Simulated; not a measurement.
# How the atoms sit in ZrSi

ZrSi (space group Cmcm, No. 63); a = 3.733 Å, b = 9.882 Å and c = 3.740 Å. This is the relaxed structure, by PBEsol.

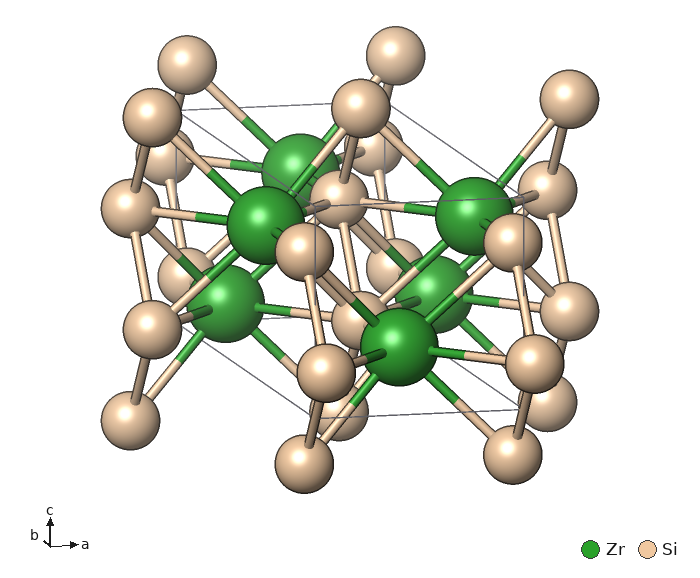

The frame is the conventional cell. Atoms beyond the cell are drawn where they complete the neighbours of those inside.

Each Zr has seven Si neighbours, five at 2.72–2.73 Å and two at 2.90 Å. Each Si is bound to two Si and seven Zr. The bonds link all atoms into one three-dimensional net.

With 4 formula units in a cell of 138.0 Å³ the density is 5.74 g/cm³. The structure is taken as given: this run doesn't tell whether it is the form that the compound takes at room conditions.

The run (cell relaxation, PBEsol, ZrSi, 4 atoms, k-mesh 11×11×10, cutoff 420 eV) took 17 s on 4 threads of Arm Neoverse V2, shared host.
